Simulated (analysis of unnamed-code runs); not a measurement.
# Formation energy of Ge_Al in AlN

Ge on an Al site (Ge_Al) in AlN (P6₃mc), in a supercell of 72 atoms. The energies are PBEsol results of SIESTA. Formation energies are given with chemical potentials of the pure elements. For Al that is the Al-rich limit. Other conditions shift all charge states alike, by an amount that depends on the compounds of Ge too. The solid line is the lowest formation energy, dotted lines continue each charge state, and the slope is the charge.

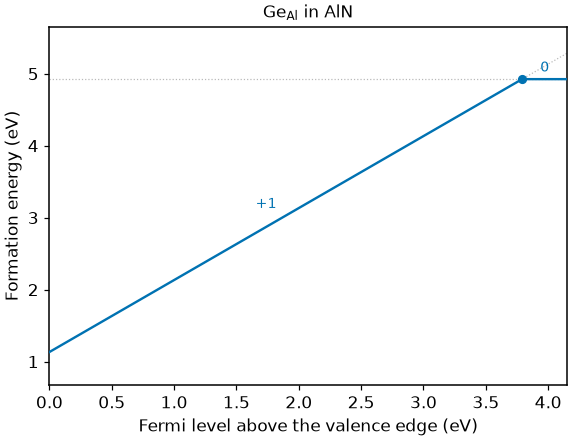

As the Fermi level rises through the gap, the lowest state goes +1 → 0. The transition level is ε(+1/0) = 3.79 eV, counted from the valence edge.

| charge state | formation energy at the valence edge (eV) | at the conduction edge (eV) |
| --- | --- | --- |
| +1 | 1.13 | 5.29 |
| 0 | 4.92 | 4.92 |

Charge states from +1 to 0 were run. Charged states carry corrections for the periodic images and the potential's zero, of up to 0.28 eV. The gap of 4.15 eV is that of PBEsol, which is as a rule too small; with a hybrid functional levels can move by an eV or more too. Ge is taken from the pure element. If one of its compounds is more stable under these conditions, the defect costs more, by the same amount in every charge state.

Unless a measurement is named, the values are calculated.

Measured cost of this study's runs, whether or not they are used above, all on 1 thread of Intel Xeon 6975P-C (Granite Rapids), shared host:

| program | run | level | formula | atoms | charge | k-mesh | cutoff | basis | runs | wall time |
| --- | --- | --- | --- | --- | --- | --- | --- | --- | --- | --- |
| Quantum ESPRESSO's pw.x | SCF | PBEsol | AlN | 4 | 0 | 12×12×6 | 1142.9 eV | – | 1 | 68 s |
| Quantum ESPRESSO's pw.x and pp.x | SCF and post-processing | PBEsol | AlN | 72 | 0 | – | 1142.9 eV | – | 1 | 6.6 min |
| Quantum ESPRESSO's pw.x and pp.x | SCF and post-processing | PBEsol | Al35GeN36 | 72 | +1 | – | 1142.9 eV | – | 1 | 6.8 min |
| Quantum ESPRESSO's pw.x and pp.x | SCF and post-processing | PBEsol, spin-polarised | Al35GeN36 | 72 | 0 | – | 1142.9 eV | – | 1 | 13 min |
